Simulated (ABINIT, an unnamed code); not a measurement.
# PbI2 (P-3m1): bands and cutoff in G0W0 with ABINIT

What does each rung of G0W0 on PbI2 (P-3m1) cost, and what does it buy?

Method: PBE and many-body steps on it, plane waves, in ABINIT 10.8.3.

**1. Set-up**

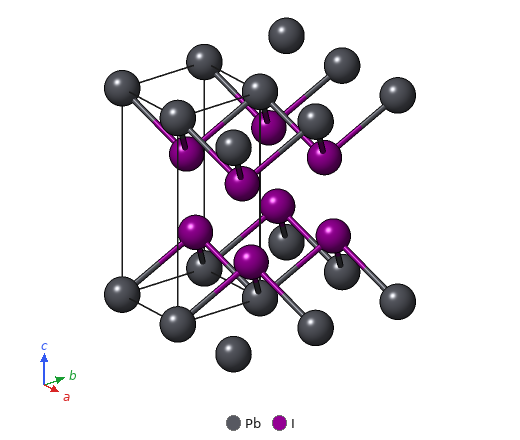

Start, viewed slightly off an axis; lead dark grey, iodine purple. 2×2×1 cells are drawn. Bonds to atoms that aren't drawn are left out. Some periodic images of atoms are drawn too.

The cell and positions come from the Crystallography Open Database and are kept as given unless a step says otherwise. Spin-orbit coupling is left out unless a step names it.

**2. Empty states on the mesh, 3×3×2 mesh, 261 bands**

This step: ABINIT 10.8.3; DFT, PBE, plane waves, norm-conserving pseudopotentials.

The sums over transitions need many empty states on a uniform mesh; this step solves for them.

run.abi reads:

```
acell 3*1.0 Angstrom
rprim 
  4.554999999978 0.000000000005 0.000000000000
  -2.277499999993 3.944745714217 0.000000000000
  0.000000000000 0.000000000000 6.977000000000
ntypat 2
znucl 82 53
natom 3
typat 1 2 2
xred 
  0.000000000000 0.000000000000 0.000000000000
  0.333333333333 0.666666666667 0.265000000000
  0.666666666667 0.333333333333 0.735000000000
pp_dirpath "pseudos"
pseudos "Pb.upf, I.upf"
ecut 34
ngkpt 3 3 2
nshiftk 1
shiftk 0 0 0
kptopt 1
chksymbreak 0
iscf -2
irdden 1
istwfk *1
nband 261
nbdbuf 22
tolwfr 1e-09
nstep 60
prtvol 0
indata_prefix "in"
outdata_prefix "out"
tmpdata_prefix "tmp"
```

Command:

```sh
OMP_NUM_THREADS=1 mpirun -n 4 abinit run.abi > log
```

Numbers of over 12 decimals in the logs are rounded to 6 here.

Output:

```text
.Version 10.8.3 of ABINIT. v10.8.2 released Aug 2026.

 Symmetries : space group P-3 m 1 (#164); Bravais hP (primitive hexag.)
[... echo of the input left out ...]
== DATASET  1 ==================================================================
-   mpi_nproc: 4, omp_nthreads: 1 (-1 if OMP is not activated)

--- !DatasetInfo
iteration_state: {dtset: 1, }
dimensions: {natom: 3, nkpt: 6, mband: 261, nsppol: 1, nspinor: 1, nspden: 1, mpw: 8051, }
cutoff_energies: {ecut:  34.0, pawecutdg:  -1.0, }
[...]
2.87788    2.88647    2.88647    2.88998    2.88998    2.89608    2.90066    2.90066
   2.90588    2.91380    2.91809    2.91809    2.93682    2.93682    2.94145    2.95622
   2.95625    2.97800    2.99049    3.00335    3.00498
 prteigrs : prtvol=0 or 1, do not print more k-points.

== END DATASET(S) ==============================================================
================================================================================

 -outvars: echo values of variables after computation  --------
            nband         261
             nkpt           6
          spgroup         164
 [... the other variables as echoed above ...]

 Calculation completed.
```

Elapsed: 5.6 min, on 4 MPI ranks of Intel Xeon 6975P-C (Granite Rapids), shared host; peak memory 0.6 GiB.

Numbers from this step:

- gap: 2.233 eV
- k of the valence top: 0, 0, 0.5
- k of the conduction bottom: 0, 0, 0.5
- least direct gap: 2.233 eV
- k points computed: 6
- lowest point of the top converged band, above the valence top: 71.2421 eV

On this mesh the gap is 2.233 eV.

The density comes from a self-consistent run that is not shown.

**3. Screening, 3×3×2 mesh, 61 bands, screening to 62.6 eV**

The RPA dielectric matrix is built and inverted for each q.

This step: RPA screening on PBE, plane waves, norm-conserving pseudopotentials.

run.abi: that of step 2 with these lines changed.

```diff
@@ -21,10 +21,11 @@
 chksymbreak 0
-iscf -2
-irdden 1
 istwfk *1
-nband 261
-nbdbuf 22
-tolwfr 1e-09
-nstep 60
-prtvol 0
+occopt 1
+irdwfk 1
+optdriver 3
+nband 61
+ecuteps 2.3
+inclvkb 2
+awtr 1
+symchi 1
 indata_prefix "in"
```

Output:

```text
.Version 10.8.3 of ABINIT. v10.8.2 released Aug 2026.

 Symmetries : space group P-3 m 1 (#164); Bravais hP (primitive hexag.)
[... echo of the input left out ...]
== DATASET  1 ==================================================================
-   mpi_nproc: 4, omp_nthreads: 1 (-1 if OMP is not activated)

--- !DatasetInfo
iteration_state: {dtset: 1, }
dimensions: {natom: 3, nkpt: 6, mband: 61, nsppol: 1, nspinor: 1, nspden: 1, mpw: 8051, }
cutoff_energies: {ecut:  34.0, pawecutdg:  -1.0, }
electrons: {nelect:   7.20000000E+01, charge:   0.00000000E+00, occopt:   1.00000000E+00, tsmear:   1.00000000E-02, }

 SCREENING: Calculation of the susceptibility and dielectric matrices

 Based on a program developped by R.W. Godby, V. Olevano, G. Onida, and L. Reining.
 Incorporated in ABINIT by V. Olevano, G.-M. Rignanese, and M. Torrent.
.Using double precision arithmetic ; gwpc =  8

[... cell and pseudopotentials left out ...]
--------------------------------------------------------------------------------

 ==== K-mesh for the wavefunctions ====
 Number of points in the irreducible wedge :     6
[... list of points left out ...]
 Together with 12 symmetry operations and time-reversal symmetry
 yields    18 points in the full Brillouin Zone.

 ==== Q-mesh for the screening function ====
 Number of points in the irreducible wedge :     6
[... list of points left out ...]
 Together with 12 symmetry operations and time-reversal symmetry
 yields    18 points in the full Brillouin Zone.

 setmesh: FFT mesh size selected  =    25x   25x   45
          total number of points  =        28125

 vcoul_init : cutoff-mode = AUXILIARY_FUNCTION
 q-points for optical limit:   1
     1)      0.000010    0.000020    0.000030

- screening: taking advantage of time-reversal symmetry
- Maximum band index for partially occupied states nbvw = 36
- Remaining bands to be divided among processors   nbcw = 25
- Number of bands treated by each node ~6

 Number of electrons calculated from density =   72.0000; Expected =   72.0000
 average of density, n =  0.085106
 r_s =    1.4103
 omega_plasma =   28.1407 [eV]

 calculating chi0 at frequencies [eV] :
  1    0.000000E+00    0.000000E+00
  2    0.000000E+00    2.814074E+01

--------------------------------------------------------------------------------
  q-point number  1        q = ( 0.000000, 0.000000, 0.000000) [r.l.u.]
--------------------------------------------------------------------------------
[... chi0 elements left out ...]
 For q-point:  0.000010 0.000020 0.000030
  dielectric constant =   6.0561
  dielectric constant without local fields =   7.4225

  Average fulfillment of the sum rule on Im[epsilon] for q-point    1 :     19.01  [%]
[... wings left out ...]
  q-point number  2        q = ( 0.333333, 0.000000, 0.000000) [r.l.u.]
--------------------------------------------------------------------------------
[... chi0 elements left out ...]
  Average fulfillment of the sum rule on Im[epsilon] for q-point    2 :     23.61  [%]

 [... 4 further q-points ...]
```

The job ended after 23 s (4 MPI ranks; peak memory 1.1 GiB; 89 s of CPU time).

Numbers from this step:

```yaml
eps_infinity_with_local_fields_on_this_mesh_along_the_program_s_q_direction: 6.056
the_same_without_local_fields: 7.423
plasma_frequency: 28.14 eV
plane_waves_in_the_screening_matrix: 135
```

Local fields lower ε∞ by 18 %. On a Γ-centred mesh this coarse the value itself is usually too large, while a short band sum pulls it down.

**4. 61 bands, 62.6 eV**

The self-energy is evaluated for the states that the input lists, and the levels follow from it, in one-shot runs by the linearised quasiparticle equation.

This step: G0W0 on PBE, plane waves, norm-conserving pseudopotentials.

run.abi: that of step 3 with these lines changed.

```diff
@@ -24,8 +24,17 @@
 irdwfk 1
-optdriver 3
+optdriver 4
 nband 61
+gwcalctyp 0
+ecutsigx 34
+symsigma 1
+nkptgw 2
+kptgw 
+  0.0000000000 0.0000000000 0.5000000000
+  0.0000000000 0.0000000000 0.0000000000
+bdgw 
+  34 39
+  34 39
 ecuteps 2.3
-inclvkb 2
-awtr 1
-symchi 1
+irdscr 1
+ppmodel 1
 indata_prefix "in"
```

Output:

```text
.Version 10.8.3 of ABINIT. v10.8.2 released Aug 2026.

 Symmetries : space group P-3 m 1 (#164); Bravais hP (primitive hexag.)
[... echo of the input left out ...]
== DATASET  1 ==================================================================
-   mpi_nproc: 4, omp_nthreads: 1 (-1 if OMP is not activated)

--- !DatasetInfo
iteration_state: {dtset: 1, }
dimensions: {natom: 3, nkpt: 6, mband: 61, nsppol: 1, nspinor: 1, nspden: 1, mpw: 8051, }
cutoff_energies: {ecut:  34.0, pawecutdg:  -1.0, }
electrons: {nelect:   7.20000000E+01, charge:   0.00000000E+00, occopt:   1.00000000E+00, tsmear:   1.00000000E-02, }

 SIGMA: Calculation of the GW corrections

 Based on a program developped by R.W. Godby, V. Olevano, G. Onida, and L. Reining.
 Incorporated in ABINIT by V. Olevano, G.-M. Rignanese, and M. Torrent.
.Using double precision arithmetic ; gwpc =  8

[... cell and pseudopotentials left out ...]
--------------------------------------------------------------------------------

 ==== K-mesh for the wavefunctions ====
 Number of points in the irreducible wedge :     6
[... list of points left out ...]
 Together with 12 symmetry operations and time-reversal symmetry
 yields    18 points in the full Brillouin Zone.

 ==== Q-mesh for screening function ====
 Number of points in the irreducible wedge :     6
[... list of points left out ...]
 Together with 12 symmetry operations and time-reversal symmetry
 yields    18 points in the full Brillouin Zone.

 vcoul_init : cutoff-mode = AUXILIARY_FUNCTION
 q-points for optical limit:   1
     1)      0.000010    0.000020    0.000030
 setmesh: FFT mesh size selected  =    40x   40x   72
          total number of points  =       115200

 Number of electrons calculated from density =   72.0000; Expected =   72.0000
 average of density, n =  0.085106
 r_s =    1.4103
 omega_plasma =   28.1407 [eV]

 === KS Band Gaps ===
  >>>> For spin  1
   Minimum direct gap =   2.2328 [eV], located at k-point      :   0.0000  0.0000  0.5000
   Fundamental gap    =   2.2328 [eV], Top of valence bands at :   0.0000  0.0000  0.5000
                                       Bottom of conduction at :   0.0000  0.0000  0.5000
 SIGMA fundamental parameters:
 PLASMON POLE MODEL  1
 number of plane-waves for SigmaX                 8051
 number of plane-waves for SigmaC and W            135
 number of plane-waves for wavefunctions          8051
 number of bands                                    61
 number of independent spin polarizations            1
 number of spinorial components                      1
 number of k-points in IBZ                           6
 number of q-points in IBZ                           6
 number of symmetry operations                      12
 number of k-points in BZ                           18
 number of q-points in BZ                           18
 number of frequencies for dSigma/dE                 9
 frequency step for dSigma/dE [eV]                0.25
 number of omega for Sigma on real axis              0
 max omega for Sigma on real axis  [eV]           0.00
 zcut for avoiding poles [eV]                     0.10

 EPSILON^-1 parameters (SCR file):
 dimension of the eps^-1 matrix on file            135
 dimension of the eps^-1 matrix used               135
 number of plane-waves for wavefunctions          8051
 number of bands                                    61
 number of q-points in IBZ                           6
 number of frequencies                               2
 number of real frequencies                          1
 number of imag frequencies                          1

 matrix elements of self-energy operator (all in [eV])

 Perturbative Calculation

--- !SelfEnergy_ee
iteration_state: {dtset: 1, }
kpoint     : [   0.000,    0.000,    0.500, ]
spin       : 1
KS_gap     :    2.233
QP_gap     :    2.918
Delta_QP_KS:    0.685
data: !SigmaeeData |
     Band     E0 <VxcDFT>   SigX SigC(E0)      Z dSigC/dE  Sig(E)    E-E0       E
       34   3.210 -13.620 -16.287   2.759   0.795  -0.257 -13.547   0.073   3.284
       35   3.210 -13.620 -16.287   2.759   0.795  -0.257 -13.547   0.073   3.284
       36   3.967 -13.940 -15.801   2.274   0.805  -0.242 -13.608   0.332   4.300
       37   6.200  -9.975  -6.274  -2.470   0.826  -0.211  -8.958   1.017   7.217
       38   7.162 -10.947  -7.105  -2.261   0.822  -0.217  -9.648   1.299   8.461
       39   7.162 -10.947  -7.105  -2.261   0.822  -0.217  -9.648   1.299   8.461

--- !SelfEnergy_ee
iteration_state: {dtset: 1, }
kpoint     : [   0.000,    0.000,    0.000, ]
spin       : 1
KS_gap     :    3.191
QP_gap     :    4.092
Delta_QP_KS:    0.900
data: !SigmaeeData |
     Band     E0 <VxcDFT>   SigX SigC(E0)      Z dSigC/dE  Sig(E)    E-E0       E
[...]
37   6.446 -10.164  -6.464  -2.412   0.823  -0.215  -9.103   1.061   7.507
       38   7.345 -11.219  -7.298  -2.273   0.820  -0.219  -9.867   1.352   8.697
       39   7.345 -11.219  -7.298  -2.273   0.820  -0.219  -9.867   1.352   8.697

== END DATASET(S) ==============================================================
================================================================================

 -outvars: echo values of variables after computation  --------
           etotal      0.0000000000E+00
            nband          61
             nkpt           6
          spgroup         164
 [... the other variables as echoed above ...]

 Calculation completed.
```

The job ended after 5.5 s (4 MPI ranks; peak memory 1 GiB; 21 s of CPU time).

This step gave:

```
G0W0 gap on the points computed              : 2.917 eV
starting gap on the mesh                     : 2.233 eV
k of the valence top                         : 0, 0, 0.5
k of the conduction bottom                   : 0, 0, 0.5
Z at the valence top                         : 0.805
Z at the conduction bottom                   : 0.826
least direct G0W0 gap on the computed points : 2.917 eV
```

The gap on the mesh goes from 2.23 eV to 2.92 eV, a correction of +0.68 eV.

**5. Screening, 3×3×2 mesh, 119 bands, screening to 114.3 eV**

This step: RPA screening on PBE, plane waves, norm-conserving pseudopotentials.

run.abi: that of step 4 with these lines changed.

```diff
@@ -24,17 +24,8 @@
 irdwfk 1
-optdriver 4
-nband 61
-gwcalctyp 0
-ecutsigx 34
-symsigma 1
-nkptgw 2
-kptgw 
-  0.0000000000 0.0000000000 0.5000000000
-  0.0000000000 0.0000000000 0.0000000000
-bdgw 
-  34 39
-  34 39
-ecuteps 2.3
-irdscr 1
-ppmodel 1
+optdriver 3
+nband 119
+ecuteps 4.2
+inclvkb 2
+awtr 1
+symchi 1
 indata_prefix "in"
```

Output:

```text
.Version 10.8.3 of ABINIT. v10.8.2 released Aug 2026.

 Symmetries : space group P-3 m 1 (#164); Bravais hP (primitive hexag.)
[... echo of the input left out ...]
== DATASET  1 ==================================================================
-   mpi_nproc: 4, omp_nthreads: 1 (-1 if OMP is not activated)

--- !DatasetInfo
iteration_state: {dtset: 1, }
dimensions: {natom: 3, nkpt: 6, mband: 119, nsppol: 1, nspinor: 1, nspden: 1, mpw: 8051, }
cutoff_energies: {ecut:  34.0, pawecutdg:  -1.0, }
electrons: {nelect:   7.20000000E+01, charge:   0.00000000E+00, occopt:   1.00000000E+00, tsmear:   1.00000000E-02, }

 SCREENING: Calculation of the susceptibility and dielectric matrices

 Based on a program developped by R.W. Godby, V. Olevano, G. Onida, and L. Reining.
 Incorporated in ABINIT by V. Olevano, G.-M. Rignanese, and M. Torrent.
.Using double precision arithmetic ; gwpc =  8

[... cell and pseudopotentials left out ...]
--------------------------------------------------------------------------------

 ==== K-mesh for the wavefunctions ====
 Number of points in the irreducible wedge :     6
[... list of points left out ...]
 Together with 12 symmetry operations and time-reversal symmetry
 yields    18 points in the full Brillouin Zone.

 ==== Q-mesh for the screening function ====
 Number of points in the irreducible wedge :     6
[... list of points left out ...]
 Together with 12 symmetry operations and time-reversal symmetry
 yields    18 points in the full Brillouin Zone.

 setmesh: FFT mesh size selected  =    27x   27x   48
          total number of points  =        34992

 vcoul_init : cutoff-mode = AUXILIARY_FUNCTION
 q-points for optical limit:   1
     1)      0.000010    0.000020    0.000030

- screening: taking advantage of time-reversal symmetry
- Maximum band index for partially occupied states nbvw = 36
- Remaining bands to be divided among processors   nbcw = 83
- Number of bands treated by each node ~20

 Number of electrons calculated from density =   72.0000; Expected =   72.0000
 average of density, n =  0.085106
 r_s =    1.4103
 omega_plasma =   28.1407 [eV]

 calculating chi0 at frequencies [eV] :
  1    0.000000E+00    0.000000E+00
  2    0.000000E+00    2.814074E+01

--------------------------------------------------------------------------------
  q-point number  1        q = ( 0.000000, 0.000000, 0.000000) [r.l.u.]
--------------------------------------------------------------------------------
[... chi0 elements left out ...]
 For q-point:  0.000010 0.000020 0.000030
  dielectric constant =   6.0763
  dielectric constant without local fields =   7.5288

  Average fulfillment of the sum rule on Im[epsilon] for q-point    1 :     48.85  [%]
[... wings left out ...]
  q-point number  2        q = ( 0.333333, 0.000000, 0.000000) [r.l.u.]
--------------------------------------------------------------------------------
[... chi0 elements left out ...]
  Average fulfillment of the sum rule on Im[epsilon] for q-point    2 :     54.31  [%]

 [... 4 further q-points ...]
```

Wall time 65 s (4 MPI ranks); peak memory 1.4 GiB; 4.3 min of CPU time.

Numbers from this step:

```
ε∞ with local fields, on this mesh, along the program's q direction : 6.076
the same without local fields                                       : 7.529
plasma frequency                                                    : 28.14 eV
plane waves in the screening matrix                                 : 313
```

(Part 1 of 2 ends here.)

[Paths, hosts, dates, memory and timing lines, banners, echoed tables and standing remarks are left out of the program output.]

[Logs are printed without paths, hosts, clocks, repeated set-up lines and the standing remarks that a program may print on its own settings, such as how far it seeks lower states.]

[Runs of the session that timed out or met a known fault of the program may be left out.]

[Hosts, paths, dates, database ids (printed as entryN), source tags and the programs' standing remarks are cut or masked in the printed files.]

[G0W0 gaps are taken among the corrected bands and points alone; a level outside them can change the order at an edge.]

[Where the unnamed code stands beside ABINIT at settings called matched, ABINIT's density can come from a denser mesh and the files from another edition; pairs whose starting gaps differed by over 0.03 eV were left out, so agreement reads better than it is.]
